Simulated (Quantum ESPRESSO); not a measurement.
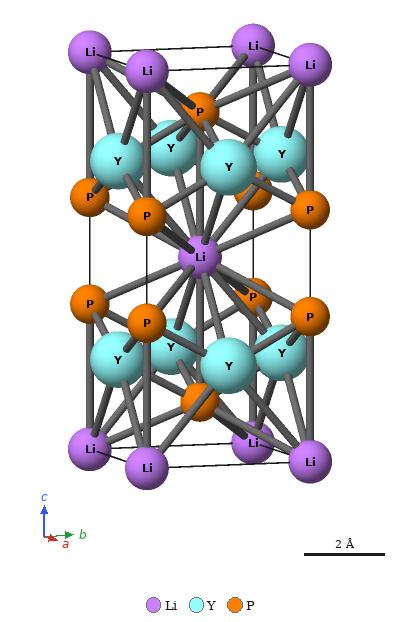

The input geometry (ball-and-stick view of the cell 2 times as large as that of the calculation, set on its symmetry axes, seen slightly off an axis). An atom can appear more than once, as a periodic image.

**Fields calculation of LiY2P2 (part 1 of 3)**

System: LiY2P2 (I4/mmm, 5 atoms in the cell).
Method: Kohn-Sham DFT of a periodic cell, PW91, SSSP 1.3 efficiency PBE, no spin polarisation (Quantum ESPRESSO 7.5).

The structure was made by swapping elements on the sites of another compound; it need not be a known phase.

## The program's output
```
This program is part of the open-source Quantum ESPRESSO suite
     for quantum simulation of materials; please cite
         "P. Giannozzi et al., J. Phys.:Condens. Matter 21 395502 (2009);
         "P. Giannozzi et al., J. Phys.:Condens. Matter 29 465901 (2017);
         "P. Giannozzi et al., J. Chem. Phys. 152 154105 (2020);
          URL
     in publications or presentations arising from this work. More details at

     IMPORTANT: XC functional enforced from input :
     Exchange-correlation= PW91
                           (   1   4   2   2   0   0   0)
     Any further DFT definition will be discarded
     Please, verify this is what you really want

     Message from routine setup:
     using ibrav=0 with symmetry is DISCOURAGED, use correct ibrav instead

     G-vector sticks info
     --------------------
     sticks:   dense  smooth     PW     G-vecs:    dense   smooth      PW
     Sum        3905    1947    583               101295    35797    5897

     Using Slab Decomposition

     bravais-lattice index     =            0
     lattice parameter (alat)  =      11.1780  a.u.
     unit-cell volume          =     649.0934 (a.u.)^3
     number of atoms/cell      =            5
     number of atomic types    =            3
     number of electrons       =        35.00
     number of Kohn-Sham states=           25
     kinetic-energy cutoff     =      55.0000  Ry
     charge density cutoff     =     440.0000  Ry
     scf convergence threshold =      1.0E-09
     mixing beta               =       0.5000
     number of iterations used =            8  plain     mixing
     Exchange-correlation= PW91
                           (   1   4   2   2   0   0   0)

     celldm(1)=  11.178028  celldm(2)=   0.000000  celldm(3)=   0.000000
     celldm(4)=   0.000000  celldm(5)=   0.000000  celldm(6)=   0.000000

     crystal axes: (cart. coord. in units of alat)
               a(1) = (  -0.369068   0.369068   0.852982 )
               a(2) = (   0.369068  -0.369068   0.852982 )
               a(3) = (   0.369068   0.369068  -0.852982 )

     reciprocal axes: (cart. coord. in units 2 pi/alat)
               b(1) = ( -0.000000  1.354765  0.586179 )
               b(2) = (  1.354765 -0.000000  0.586179 )
               b(3) = (  1.354765  1.354765  0.000000 )

     PseudoPot. # 1 for Li read from file:
     li_pbe_v1.4.uspp.F.UPF
     Pseudo is Ultrasoft, Zval =  3.0
     Generated by new atomic code, or converted to UPF format
     Using radial grid of  751 points,  5 beta functions with:
                l(1) =   0
                l(2) =   0
                l(3) =   0
                l(4) =   1
                l(5) =   1
     Q(r) pseudized with 10 coefficients,  rinner =    1.150   1.150   1.150

     PseudoPot. # 2 for Y  read from file:
     Y_pbe_v1.uspp.F.UPF
     Pseudo is Ultrasoft + core correction, Zval = 11.0
     Generated by new atomic code, or converted to UPF format
     Using radial grid of  885 points,  6 beta functions with:
                l(1) =   0
                l(2) =   0
                l(3) =   1
                l(4) =   1
                l(5) =   2
                l(6) =   2
     Q(r) pseudized with  6 coefficients,  rinner =    1.200   1.200   1.200
                                                       1.200   1.200

     PseudoPot. # 3 for P  read from file:
     P.pbe-n-rrkjus_psl.1.0.0.UPF
     Pseudo is Ultrasoft + core correction, Zval =  5.0
     Generated using "atomic" code by A. Dal Corso  v.5.1
     Using radial grid of 1147 points,  6 beta functions with:
                l(1) =   0
                l(2) =   0
                l(3) =   1
                l(4) =   1
                l(5) =   2
                l(6) =   2
     Q(r) pseudized with 0 coefficients

     atomic species   valence    mass     pseudopotential
     Li                3.00     6.94000     Li( 1.00)
     Y                11.00    88.90580     Y ( 1.00)
     P                 5.00    30.97380     P ( 1.00)

     16 Sym. Ops., with inversion, found

   Cartesian axes

     site n.     atom                  positions (alat units)
         1        Li     tau(   1) = (   0.0000000   0.0000000   0.0000000  )
         2        Y      tau(   2) = (   0.3690676   0.0000000   0.4264910  )
         3        Y      tau(   3) = (   0.0000000   0.3690676   0.4264910  )
         4        P      tau(   4) = (   0.0000000   0.0000000   1.0825168  )
         5        P      tau(   5) = (   0.0000000   0.0000000   0.6234471  )

     number of k points=    75  Marzari-Vanderbilt smearing, width (Ry)=  0.0073
                       cart. coord. in units 2pi/alat
        k(    1) = (   0.0000000   0.0000000   0.0000000), wk =   0.0027435
        k(    2) = (   0.1505295   0.1505295   0.0000000), wk =   0.0109739
        k(    3) = (   0.3010590   0.3010590   0.0000000), wk =   0.0109739
        k(    4) = (   0.4515885   0.4515885   0.0000000), wk =   0.0109739
        k(    5) = (   0.6021180   0.6021180   0.0000000), wk =   0.0109739
        k(    6) = (   0.1505295  -0.0000000   0.0651310), wk =   0.0219479
        k(    7) = (   0.3010590   0.1505295   0.0651310), wk =   0.0438957
        k(    8) = (   0.4515885   0.3010590   0.0651310), wk =   0.0438957
        k(    9) = (   0.6021180   0.4515885   0.0651310), wk =   0.0438957
        k(   10) = (   0.7526475   0.6021180   0.0651310), wk =   0.0219479
        k(   11) = (   0.3010590  -0.0000000   0.1302620), wk =   0.0219479
        k(   12) = (   0.4515885   0.1505295   0.1302620), wk =   0.0438957
        k(   13) = (   0.6021180   0.3010590   0.1302620), wk =   0.0438957
        k(   14) = (   0.7526475   0.4515885   0.1302620), wk =   0.0438957
        k(   15) = (   0.1505295  -0.1505295   0.1302620), wk =   0.0219479
        k(   16) = (   0.4515885  -0.0000000   0.1953930), wk =   0.0219479
        k(   17) = (   0.6021180   0.1505295   0.1953930), wk =   0.0438957
        k(   18) = (   0.7526475   0.3010590   0.1953930), wk =   0.0438957
        k(   19) = (   0.9031769   0.4515885   0.1953930), wk =   0.0219479
        k(   20) = (   0.1505295  -0.3010590   0.1953930), wk =   0.0438957
        k(   21) = (   0.6021180  -0.0000000   0.2605239), wk =   0.0219479
        k(   22) = (   0.7526475   0.1505295   0.2605239), wk =   0.0438957
        k(   23) = (   0.9031769   0.3010590   0.2605239), wk =   0.0438957
        k(   24) = (   0.1505295  -0.4515885   0.2605239), wk =   0.0438957
        k(   25) = (   0.3010590  -0.3010590   0.2605239), wk =   0.0219479
        k(   26) = (   0.3010590   0.3010590   0.1302620), wk =   0.0219479
        k(   27) = (   0.4515885   0.4515885   0.1302620), wk =   0.0219479
        k(   28) = (   0.6021180   0.6021180   0.1302620), wk =   0.0219479
        k(   29) = (  -0.0000000  -0.0000000   0.1302620), wk =   0.0054870
        k(   30) = (   0.4515885   0.3010590   0.1953930), wk =   0.0438957
        k(   31) = (   0.6021180   0.4515885   0.1953930), wk =   0.0438957
        k(   32) = (   0.7526475   0.6021180   0.1953930), wk =   0.0219479
        k(   33) = (  -0.0000000  -0.1505295   0.1953930), wk =   0.0219479
        k(   34) = (   0.6021180   0.3010590   0.2605239), wk =   0.0438957
        k(   35) = (   0.7526475   0.4515885   0.2605239), wk =   0.0438957
        k(   36) = (  -0.0000000  -0.3010590   0.2605239), wk =   0.0219479
        k(   37) = (   0.1505295  -0.1505295   0.2605239), wk =   0.0219479
        k(   38) = (   0.9031769   0.4515885   0.3256549), wk =   0.0219479
        k(   39) = (  -0.0000000  -0.4515885   0.3256549), wk =   0.0219479
        k(   40) = (   0.1505295  -0.3010590   0.3256549), wk =   0.0438957
        k(   41) = (   0.0000000   0.7526475  -0.1953930), wk =   0.0219479
        k(   42) = (  -1.2042359  -0.4515885  -0.1953930), wk =   0.0438957
        k(   43) = (  -1.0537064  -0.3010590  -0.1953930), wk =   0.0219479
        k(   44) = (  -0.0000000   0.6021180  -0.1302620), wk =   0.0219479
        k(   45) = (   0.1505295   0.7526475  -0.1302620), wk =   0.0438957
        k(   46) = (  -1.0537064  -0.4515885  -0.1302620), wk =   0.0438957
        k(   47) = (   0.0000000   0.4515885  -0.0651310), wk =   0.0219479
        k(   48) = (   0.1505295   0.6021180  -0.0651310), wk =   0.0438957
        k(   49) = (   0.3010590   0.7526475  -0.0651310), wk =   0.0438957
        k(   50) = (  -0.9031769  -0.4515885  -0.0651310), wk =   0.0219479
        k(   51) = (  -0.0000000   0.3010590  -0.0000000), wk =   0.0109739
        k(   52) = (   0.1505295   0.4515885  -0.0000000), wk =   0.0219479
        k(   53) = (   0.3010590   0.6021180  -0.0000000), wk =   0.0219479
        k(   54) = (   0.4515885   0.7526475  -0.0000000), wk =   0.0219479
        k(   55) = (   0.6021180   0.6021180   0.2605239), wk =   0.0219479
        k(   56) = (  -0.0000000  -0.0000000   0.2605239), wk =   0.0054870
        k(   57) = (  -0.0000000  -0.1505295   0.3256549), wk =   0.0219479
        k(   58) = (  -0.0000000  -0.3010590   0.3907859), wk =   0.0219479
        k(   59) = (   0.1505295  -0.1505295   0.3907859), wk =   0.0219479
        k(   60) = (   0.0000000   0.9031769  -0.1302620), wk =   0.0219479
        k(   61) = (  -1.2042359  -0.3010590  -0.1302620), wk =   0.0438957
        k(   62) = (  -0.0000000   0.7526475  -0.0651310), wk =   0.0219479
        k(   63) = (   0.1505295   0.9031769  -0.0651310), wk =   0.0438957
        k(   64) = (  -1.0537064  -0.3010590  -0.0651310), wk =   0.0219479
        k(   65) = (  -0.0000000   0.6021180  -0.0000000), wk =   0.0109739
        k(   66) = (   0.1505295   0.7526475  -0.0000000), wk =   0.0219479
        k(   67) = (   0.3010590   0.9031769  -0.0000000), wk =   0.0219479
        k(   68) = (  -0.0000000  -0.0000000   0.3907859), wk =   0.0054870
        k(   69) = (  -0.0000000  -0.1505295   0.4559169), wk =   0.0219479
        k(   70) = (  -0.0000000   1.0537064  -0.0651310), wk =   0.0219479
        k(   71) = (  -1.2042359  -0.1505295  -0.0651310), wk =   0.0219479
        k(   72) = (  -0.0000000   0.9031769  -0.0000000), wk =   0.0109739
        k(   73) = (   0.1505295   1.0537064  -0.0000000), wk =   0.0219479
        k(   74) = (  -0.0000000  -0.0000000   0.5210479), wk =   0.0054870
        k(   75) = (   0.0000000   1.2042359  -0.0000000), wk =   0.0109739

     Dense  grid:   101295 G-vectors     FFT dimensions: (  75,  75,  75)

     Smooth grid:    35797 G-vectors     FFT dimensions: (  54,  54,  54)

     Initial potential from superposition of free atoms

     starting charge      34.5400, renormalised to      35.0000

     negative rho (up, down):  8.674E-02 0.000E+00
     Starting wfcs are   39 randomized atomic wfcs

     Self-consistent Calculation

     iteration #  1     ecut=    55.00 Ry     beta= 0.50
     Davidson diagonalization with overlap
     ethr =  1.00E-02,  avg # of iterations =  2.9

     Threshold (ethr) on eigenvalues was too large:
     Diagonalizing with lowered threshold

     Davidson diagonalization with overlap
     ethr =  9.86E-04,  avg # of iterations =  2.0

     negative rho (up, down):  8.510E-02 0.000E+00

     total energy              =    -217.78080032 Ry
     estimated scf accuracy    <       0.37093237 Ry

     iteration #  2     ecut=    55.00 Ry     beta= 0.50
     Davidson diagonalization with overlap
     ethr =  1.06E-03,  avg # of iterations =  2.1

     negative rho (up, down):  8.489E-02 0.000E+00

     total energy              =    -217.86149661 Ry
     estimated scf accuracy    <       0.02245053 Ry

     iteration #  3     ecut=    55.00 Ry     beta= 0.50
     Davidson diagonalization with overlap
     ethr =  6.41E-05,  avg # of iterations =  5.9

     negative rho (up, down):  8.477E-02 0.000E+00

     total energy              =    -217.86542089 Ry
     estimated scf accuracy    <       0.00306100 Ry

     iteration #  4     ecut=    55.00 Ry     beta= 0.50
     Davidson diagonalization with overlap
     ethr =  8.75E-06,  avg # of iterations =  4.9

     negative rho (up, down):  8.471E-02 0.000E+00

     total energy              =    -217.86594929 Ry
     estimated scf accuracy    <       0.00057067 Ry

     iteration #  5     ecut=    55.00 Ry     beta= 0.50
     Davidson diagonalization with overlap
     c_bands:  1 eigenvalues not converged
     ethr =  1.63E-06,  avg # of iterations =  4.1

     negative rho (up, down):  8.465E-02 0.000E+00

     total energy              =    -217.86603583 Ry
     estimated scf accuracy    <       0.00004524 Ry

     iteration #  6     ecut=    55.00 Ry     beta= 0.50
     Davidson diagonalization with overlap
     ethr =  1.29E-07,  avg # of iterations =  3.8

     negative rho (up, down):  8.459E-02 0.000E+00

     total energy              =    -217.86604544 Ry
     estimated scf accuracy    <       0.00000379 Ry

     iteration #  7     ecut=    55.00 Ry     beta= 0.50
     Davidson diagonalization with overlap
     ethr =  1.08E-08,  avg # of iterations =  3.1

     negative rho (up, down):  8.457E-02 0.000E+00

     total energy              =    -217.86604643 Ry
     estimated scf accuracy    <       0.00000073 Ry

     iteration #  8     ecut=    55.00 Ry     beta= 0.50
     Davidson diagonalization with overlap
     ethr =  2.08E-09,  avg # of iterations =  3.1

     negative rho (up, down):  8.455E-02 0.000E+00

     total energy              =    -217.86604665 Ry
     estimated scf accuracy    <       0.00000003 Ry

     iteration #  9     ecut=    55.00 Ry     beta= 0.50
     Davidson diagonalization with overlap
     ethr =  8.38E-11,  avg # of iterations =  4.0

     negative rho (up, down):  8.455E-02 0.000E+00

     total energy              =    -217.86604667 Ry
     estimated scf accuracy    <          1.1E-09 Ry

     iteration # 10     ecut=    55.00 Ry     beta= 0.50
     Davidson diagonalization with overlap
     ethr =  3.09E-12,  avg # of iterations =  3.5

     negative rho (up, down):  8.455E-02 0.000E+00

     End of self-consistent calculation

          k = 0.0000 0.0000 0.0000 (  4463 PWs)   bands (ev):

   -37.4426 -31.5342 -31.2417 -12.3057 -12.3057 -11.9324 -11.4962 -11.1991
   -11.1991  -1.2498   0.5152   5.1679   6.4603   6.4603   7.6657   9.0606
     9.2357   9.2357  10.2394  13.6435  14.3246  14.6405  14.9279  15.1306
    15.1306

          k = 0.1505 0.1505 0.0000 (  4467 PWs)   bands (ev):

   -37.4425 -31.5168 -31.2585 -12.3524 -12.1699 -11.9003 -11.5202 -11.3934
   -11.1798  -1.0897   0.6359   5.3166   6.2833   6.5727   7.6819   8.9529
     9.2257   9.2851  10.6792  13.5331  13.7714  13.8447  14.1079  14.3253
    14.8331

          k = 0.3011 0.3011 0.0000 (  4476 PWs)   bands (ev):

   -37.4425 -31.4724 -31.3006 -12.4616 -11.8537 -11.8242 -11.8127 -11.5789
   -11.1318  -0.7198   0.9217   5.5060   6.2509   6.8337   7.7612   8.1680
     9.2573   9.6489  11.3267  12.6529  12.9212  13.1938  13.2275  13.6615
    14.0321

          k = 0.4516 0.4516 0.0000 (  4476 PWs)   bands (ev):

   -37.4425 -31.4212 -31.3478 -12.5769 -12.3325 -11.7409 -11.6435 -11.3799
   -11.0775  -0.3490   1.1999   5.4577   6.8134   7.0722   7.1815   8.0065
     9.2971   9.4889  10.8014  11.9252  12.0584  12.3966  13.7645  14.1126
    14.1772

          k = 0.6021 0.6021 0.0000 (  4484 PWs)   bands (ev):
```

The Quantum ESPRESSO run behind this (5 atoms in its input) needed 4.6 min on one thread of Intel Xeon Platinum 8259CL (Skylake/Cascade Lake). The host was shared, so the time is rough.
